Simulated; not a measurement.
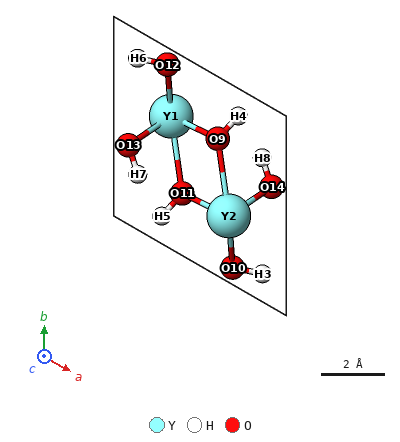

The structure (ball-and-stick view of the cell of the calculation, along the c axis; atoms are numbered from 1 in the order of the input).

# Field-gradient calculation, with input and output: YH3O3

- system: YH3O3 (P6₃/m, 14 atoms in the cell)
- method: DFT, PBE, plane waves, PAW, no spin polarisation

The structure derives from a Materials Project entry. Figures and captions count atoms from 1; the log counts them from 0 in places.

### What the program printed
```
Y: output.efg is read without spin–orbit coupling, which moves field gradients at and beside such atoms by some per cent and up to a factor of two; PAW files take it under magnetization.noncollinear and magnetization.spin_orbit
Engine: dft, x86_64-unknown-linux-gnu
Pseudopotentials: kind: paw
Pseudopotential: Y, paw, valence charge 11, recommended cutoff 420 eV (normal), Y.paw
Pseudopotential: H, paw, valence charge 1, recommended cutoff 420 eV (normal), H.paw
Pseudopotential: O, paw, valence charge 6, recommended cutoff 420 eV (normal), O.paw
Functional definition: PBE
  parameter kappa = 0.804
  parameter beta = 0.06672455060314922
  exchange = pbe_x(kappa = kappa, mu = beta*pi^2/3)
  correlation = pbe_c(beta = beta)
Crystal: 14 atoms, lattice volume = 124.571 Å³
Basis set: ecut = 420 eV, 2423 PW (Γ), exchange–correlation on 90×90×48 points (8 copies of the dense FFT grid, shifted against one another)
Bands: 46, of which v1, the nominal top of the filled ones, is band 32 counted from 1 (31 counted from 0)
Symmetry: 12 space group operations
Space group: P63/m (ITA 176), of the structure as read, at distance tolerance 5.0e-5 Å
k-points: 16 of 96
Non-local potential: Y, projectors of the file, l = 0: 3, l = 1: 2, l = 2: 2, l = 3: 1
Non-local potential: H, projectors of the file, l = 0: 2, l = 1: 1
Non-local potential: O, projectors of the file, l = 0: 2, l = 1: 2, l = 2: 1
PAW form: soft (Blöchl's): semilocal exchange-correlation on the pseudo side does not see the compensation charge
PAW one-centre angular grid: Y, 590 points (default); XC on 64 Gauss nodes
PAW one-centre angular grid: H, 110 points (default); XC on 64 Gauss nodes
PAW one-centre angular grid: O, 110 points (default); XC on 64 Gauss nodes
Initial density: superposition of atomic densities (neutral atoms: chi_scale 0, normalization atom), corrected by the library's trained network
Initial wavefunctions: pseudopotential atomic-orbital guess
Functional: x = pbe(κ = 0.804, μ = 0.2195149727645171), c = pbe(β = 0.06672455060314922)
SCF iter   1: F=—  HF=-11209.515815 eV  |F-HF|=—  |Δ(HF+E_count)|=         —  Δρ=1.59e-3  dr2=7.36e-4  ethr=1.77e-3  ⟨swp⟩=6.1  Hψ=3049  notcnv=0  defer=45
preconditioner: auto → Resta (q_TF=auto, 2.442 Å⁻¹)  ε∞=3.4  [insulator: Δε(μ)=3.786 eV  Ē_g=16.804 eV  σ=0.020 eV  W_gap=1.00  n_scr=32 (ndim 8)  ℏωp=25.8 eV  f_vac=0.045  D(μ)=0.00/eV (n_scr^D=0)  ε∞_Penn≈3.4]
SCF iter   2: F=—  HF=-11209.513733 eV  |F-HF|=—  |Δ(HF+E_count)|=   2.08e-3  Δρ=8.94e-4  dr2=2.82e-4  ethr=1.15e-6  ⟨swp⟩=3.0  Hψ=1643  notcnv=0  defer=118
SCF iter   3: F=—  HF=-11209.513457 eV  |F-HF|=—  |Δ(HF+E_count)|=   2.76e-4  Δρ=3.94e-4  dr2=1.41e-4  ethr=4.41e-7  ⟨swp⟩=2.0  Hψ=1174  notcnv=0  defer=118
SCF iter   4: F=—  HF=-11209.513426 eV  |F-HF|=—  |Δ(HF+E_count)|=   3.07e-5  Δρ=1.05e-4  dr2=8.79e-6  ethr=2.20e-7  ⟨swp⟩=2.0  Hψ=892  notcnv=0  defer=118
SCF iter   5: F=—  HF=-11209.513364 eV  |F-HF|=—  |Δ(HF+E_count)|=   6.26e-5  Δρ=1.83e-5  dr2=2.75e-7  ethr=1.37e-8  ⟨swp⟩=2.1  Hψ=970  notcnv=0  defer=118
SCF iter   6: F=—  HF=-11209.513364 eV  |F-HF|=—  |Δ(HF+E_count)|=   4.38e-7  Δρ=9.90e-6  dr2=1.17e-7  ethr=1.56e-10  ⟨swp⟩=10.8  Hψ=3571  notcnv=0
SCF iter   7: F=-11209.513364 eV  HF=-11209.513364 eV  |F-HF|=1.21e-8  |Δ(HF+E_count)|=   1.61e-9  Δρ=3.94e-6  dr2=1.90e-8  ethr=1.56e-10  ⟨swp⟩=4.0  Hψ=2097  notcnv=0
SCF 1 converged in 7 iterations: F = -11209.513364 eV  dr2 = 1.90e-8
  greatest PAW one-centre occupation: 0.993 electrons in one spin orbital (limit 2), on the Y atom at site 1 (counted from 0), in its partial waves of l = 0
SCF converged after 7 iterations
Free energy (F): -11209.513364 eV
Harris-Foulkes:  -11209.513364 eV  (|F-HF|=1.21e-8)
Internal energy: -11209.513364 eV  (E = F + TS)
E sigma→0 (E₀):  -11209.513364 eV
Fermi energy:    7.530083 eV
--- Per-component energies (eV) ---
  E_band       = -350.605743
  E_kinetic    = 1748.628511
  E_local      = -3726.154373  (includes V_loc(G=0)·N_el)
  E_nonlocal   = 396.875023
  E_hartree    = 1296.537919
  E_xc         = -846.496749
  E_vxc        = -1036.740489  (∫ρ·V_xc dr)
  E_paw        = -6603.765560  (= ΣΔE_a)
  E_vpaw       = -326.305416  (= ΣTr[D̂ρ^β])
  E_aug_tail   = 0.007476  (compensation charges beyond the density's cutoff)
  E_ewald      = -3475.145612
  E_smearing   = -0.000000  (= −TS)
  E_closure    = -0.000000  (closes the sum)
  Σ components = -11209.513364   (vs F -11209.513364, Δ=0.00e0)
--- Forces (eV/Å), atoms counted from 1 ---
  atom   1  Y      0.00000000     0.00000000     0.00000000
  atom   2  Y     -0.00000000    -0.00000000    -0.00000000
  atom   3  H     -0.13463019    -0.04077032    -0.00000000
  atom   4  H     -0.03200697    -0.13697832    -0.00000000
  atom   5  H      0.03200697     0.13697832     0.00000000
  atom   6  H      0.13463019     0.04077032     0.00000000
  atom   7  H     -0.10262323     0.09620801     0.00000000
  atom   8  H      0.10262323    -0.09620801    -0.00000000
  atom   9  O     -0.03548424     0.08157063     0.00000000
  atom  10  O      0.05290012     0.07151557     0.00000000
  atom  11  O      0.03548424    -0.08157063    -0.00000000
  atom  12  O     -0.05290012    -0.07151557    -0.00000000
  atom  13  O      0.08838436    -0.01005506     0.00000000
  atom  14  O     -0.08838436     0.01005506    -0.00000000
  max |Σ_I F_I| component: 4.16e-17 eV/Å
--- Stress (GPa, compression-positive) ---
       -0.951897      -0.000001       0.000000
        0.000001      -0.951897       0.000000
        0.000000       0.000000      -0.752121
  P = ⅓ Tr σ = -0.8853 GPa (-8.853 kbar)
--- PAW observables at the nuclei: V_zz in 10²¹ V/m², potentials from the cell's mean, atoms counted from 1 ---
  atom   1  Y  V_zz =    -4.601167   η = 0.0000   by run symmetry: allowed
            electrostatic potential = -5712.559617 V   contact ρ = none
  atom   2  Y  V_zz =    -4.601167   η = 0.0000   by run symmetry: allowed
            electrostatic potential = -5712.559617 V   contact ρ = none
  atom   3  H  V_zz =    +4.230495   η = 0.0151   by run symmetry: allowed   C_q = +0.2923 MHz
            electrostatic potential = -39.914912 V   contact ρ = none
  atom   4  H  V_zz =    +4.230495   η = 0.0151   by run symmetry: allowed   C_q = +0.2923 MHz
            electrostatic potential = -39.914912 V   contact ρ = none
  atom   5  H  V_zz =    +4.230495   η = 0.0151   by run symmetry: allowed   C_q = +0.2923 MHz
            electrostatic potential = -39.914912 V   contact ρ = none
  atom   6  H  V_zz =    +4.230495   η = 0.0151   by run symmetry: allowed   C_q = +0.2923 MHz
            electrostatic potential = -39.914912 V   contact ρ = none
  atom   7  H  V_zz =    +4.230495   η = 0.0151   by run symmetry: allowed   C_q = +0.2923 MHz
            electrostatic potential = -39.914912 V   contact ρ = none
  atom   8  H  V_zz =    +4.230495   η = 0.0151   by run symmetry: allowed   C_q = +0.2923 MHz
            electrostatic potential = -39.914912 V   contact ρ = none
  atom   9  O  V_zz =   +12.491057   η = 0.0585   by run symmetry: allowed   C_q = -7.7260 MHz
            electrostatic potential = -622.112324 V   contact ρ = none
  atom  10  O  V_zz =   +12.491057   η = 0.0585   by run symmetry: allowed   C_q = -7.7260 MHz
            electrostatic potential = -622.112324 V   contact ρ = none
  atom  11  O  V_zz =   +12.491057   η = 0.0585   by run symmetry: allowed   C_q = -7.7260 MHz
            electrostatic potential = -622.112324 V   contact ρ = none
  atom  12  O  V_zz =   +12.491057   η = 0.0585   by run symmetry: allowed   C_q = -7.7260 MHz
            electrostatic potential = -622.112324 V   contact ρ = none
  atom  13  O  V_zz =   +12.491057   η = 0.0585   by run symmetry: allowed   C_q = -7.7260 MHz
            electrostatic potential = -622.112324 V   contact ρ = none
  atom  14  O  V_zz =   +12.491057   η = 0.0585   by run symmetry: allowed   C_q = -7.7260 MHz
            electrostatic potential = -622.112324 V   contact ρ = none
--- Band table (eV; the first three rows and the last of 16) ---
  k-point 0: bands = ["-34.3914", "-34.3724", "-14.8693", "-14.8693", "-14.5622", "-14.5622", "-14.2177", "-14.1693", "-12.8349", "-11.8045", "-11.8045", "-11.6368", "-11.3100", "-11.3100", "-0.4271", "0.0444", "0.0444", "1.0842", "1.0842", "1.3390", "2.4489", "3.4422", "3.6962", "3.7702", "3.7702", "4.1750", "4.1750", "4.3486", "4.3486", "4.8996", "4.8996", "5.6300", "9.4300", "11.0689", "11.6362", "11.6362", "12.1983", "12.1983", "12.8049", "13.7201", "13.7201", "14.0272", "14.0272", "15.1500", "15.1500", "15.5755"]
  k-point 1: bands = ["-34.3826", "-34.3661", "-14.7930", "-14.7930", "-14.5142", "-14.5142", "-14.4829", "-14.4583", "-12.4854", "-11.8501", "-11.8501", "-11.4958", "-11.4126", "-11.4126", "-0.2292", "0.0921", "0.0921", "0.8631", "0.8631", "1.2984", "2.5460", "3.5448", "3.6907", "3.8429", "3.8429", "3.9028", "3.9028", "4.4871", "4.4871", "4.9075", "4.9075", "5.1141", "9.9623", "11.3236", "11.6636", "11.6636", "12.4349", "12.4349", "12.9775", "13.7222", "13.7222", "13.8550", "13.8550", "15.5215", "15.5923", "15.5923"]
  k-point 2: bands = ["-34.3639", "-34.3544", "-14.9087", "-14.8678", "-14.6095", "-14.6095", "-14.4304", "-14.4304", "-11.9230", "-11.9230", "-11.9201", "-11.6563", "-11.6563", "-11.3544", "0.1964", "0.1964", "0.2462", "0.5173", "0.5173", "1.1267", "2.7105", "3.5452", "3.6547", "3.6547", "3.7934", "3.7934", "3.8868", "4.3837", "4.5617", "4.5617", "4.8684", "4.8684", "10.9488", "11.8059", "11.9332", "11.9332", "12.8541", "12.8541", "13.4538", "13.6679", "13.6679", "13.8692", "13.8692", "14.6797", "16.0784", "16.0784"]
  k-point 15: bands = ["-34.3515", "-34.3515", "-15.1084", "-15.1084", "-14.4594", "-14.4594", "-14.3808", "-14.3808", "-11.9673", "-11.9673", "-11.8940", "-11.8940", "-11.3681", "-11.3681", "0.0578", "0.0578", "0.1565", "0.1565", "0.9925", "0.9925", "3.1511", "3.1511", "3.2443", "3.2443", "3.9427", "3.9427", "4.3388", "4.3388", "4.5374", "4.5374", "4.9305", "4.9305", "11.7052", "11.7052", "12.9110", "12.9110", "13.1249", "13.1249", "13.3781", "13.3781", "13.8364", "13.8364", "14.1877", "14.1877", "15.3403", "15.3403"]
--- Löwdin populations: 14 sites ---
  site symbol       q [e]
     0      Y      9.7564
     1      Y      9.7564
     2      H      0.6487
     3      H      0.6487
     4      H      0.6487
     5      H      0.6487
     6      H      0.6487
     7      H      0.6487
     8      O      6.7021
     9      O      6.7021
    10      O      6.7021
    11      O      6.7021
    12      O      6.7021
    13      O      6.7021
  spilling = 0.005973 (of n_electrons = 64.000000)
```

### File populations.tsv
```
# site	symbol	l	j	q
# orbitals = lowdin
# n_electrons = 64.000000
# spilling = 0.005973
0	Y	0_4S	-	1.972078
0	Y	0_5S	-	0.353338
0	Y	1_4P	-	5.983736
0	Y	2_4D	-	1.447226
1	Y	0_4S	-	1.972078
1	Y	0_5S	-	0.353338
1	Y	1_4P	-	5.983736
1	Y	2_4D	-	1.447226
2	H	0_1S	-	0.648742
3	H	0_1S	-	0.648742
4	H	0_1S	-	0.648742
5	H	0_1S	-	0.648742
6	H	0_1S	-	0.648742
7	H	0_1S	-	0.648742
8	O	0_2S	-	1.667527
8	O	1_2P	-	5.034563
9	O	0_2S	-	1.667527
9	O	1_2P	-	5.034563
10	O	0_2S	-	1.667527
10	O	1_2P	-	5.034563
11	O	0_2S	-	1.667527
11	O	1_2P	-	5.034563
12	O	0_2S	-	1.667527
12	O	1_2P	-	5.034563
13	O	0_2S	-	1.667527
13	O	1_2P	-	5.034563
```

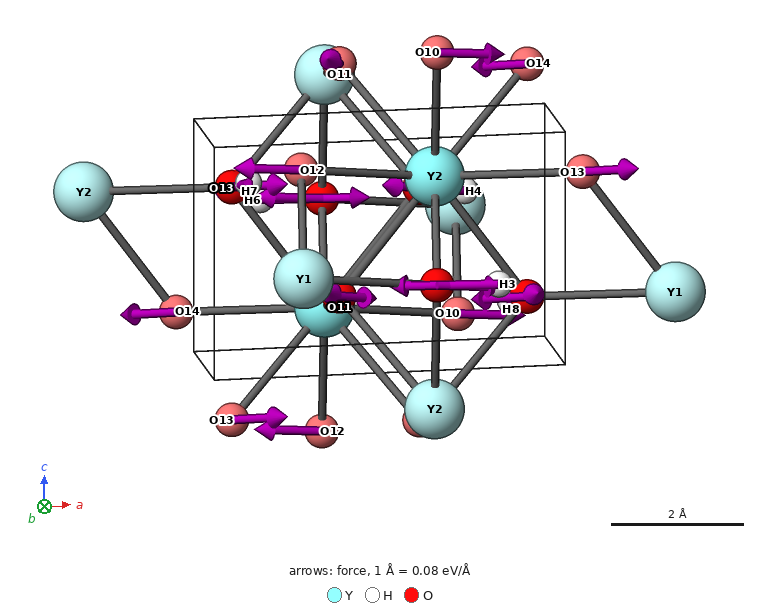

Forces on the atoms as pink arrows (ball-and-stick view of the cell of the calculation, seen at an oblique angle; neighbours outside the cell are drawn fainter; atoms are numbered from 1 in the order of the input). The largest act on all 6 H atoms (0.14 eV/Å); all 6 O atoms (0.09 eV/Å). The geometry is not a stationary point of this energy.

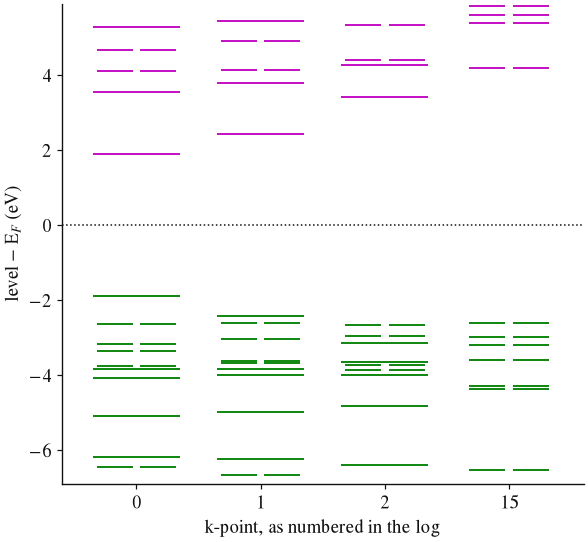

Kohn–Sham levels near the Fermi level (dotted) at the few k-points that the log prints; levels within 0.02 eV of each other stand side by side. Among these points the highest filled and lowest empty levels are 3.80 eV apart, which is the gap on the mesh.

The run was set up as follows.

### The input
```yaml
crystal:
  lattice:
    - [6.3631176383, 0.0, 0.0]
    - [-3.1815588192, 5.510621522, 0.0]
    - [0.0, 0.0, 3.552614]
  atoms:
    - { symbol: "Y", position: [0.3333333333, 0.6666666667, 0.25] }
    - { symbol: "Y", position: [0.6666666667, 0.3333333333, 0.75] }
    - { symbol: H, position: [0.86155499, 0.14015899, 0.25] }
    - { symbol: H, position: [0.721396, 0.86155499, 0.75] }
    - { symbol: H, position: [0.278604, 0.13844501, 0.25] }
    - { symbol: H, position: [0.13844501, 0.85984101, 0.75] }
    - { symbol: H, position: [0.14015899, 0.278604, 0.75] }
    - { symbol: H, position: [0.85984101, 0.721396, 0.25] }
    - { symbol: O, position: [0.60315299, 0.68868699, 0.75] }
    - { symbol: O, position: [0.68868699, 0.085534, 0.25] }
    - { symbol: O, position: [0.39684701, 0.31131301, 0.25] }
    - { symbol: O, position: [0.31131301, 0.914466, 0.75] }
    - { symbol: O, position: [0.085534, 0.39684701, 0.75] }
    - { symbol: O, position: [0.914466, 0.60315299, 0.25] }
kpoints:
  mp_grid: { grid: [4, 4, 6] }
scf:
  occupations: { method: fermi_dirac, width: 0.02 }
hamiltonian:
  xc: pbe
  pseudopotentials: { kind: paw, frozen_core: stored }
output:
  forces: true
  stress: true
  populations: true
  efg: { quadrupole_moments_barn: { H: 0.00285783, O: -0.02558 } }
basis:
  xc_grid: 2
```

Run as:
```bash
dft run input.yaml --threads 1 --pin off --max-ram 3072MiB --backend cpu --events-out ev --progress --plain --runs-dir out
```

### Summary

| quantity | value |
| --- | --- |
| outcome | converged |
| space group (tolerance 0.01 Å) | P6₃/m (176) |
| electrons treated | 64 |
| free energy | −11209.5134 eV |
| Fermi energy | 7.530 eV |
| gap on the k-point mesh | 3.80 eV |
| pressure | −0.89 GPa |
| field gradient V_zz (10²¹ V/m²) | Y −4.60, Y −4.60, H 4.23, H 4.23, H 4.23, H 4.23, H 4.23, H 4.23 (the first 8 of 14 sites) |
| largest force (length of the vector), held atoms and coordinates included | 0.141 eV/Å |
| hardware | 1 thread of Intel Xeon @ 2.50GHz (Skylake/Cascade Lake), 64 GiB of memory available, shared host |
| wall time | 7.7 s |
| peak memory | 0.47 GiB |

### Notes

Settings chosen away from the usual ones: basis.xc_grid = 2. Warnings of the run: the field gradients leave out spin–orbit coupling.
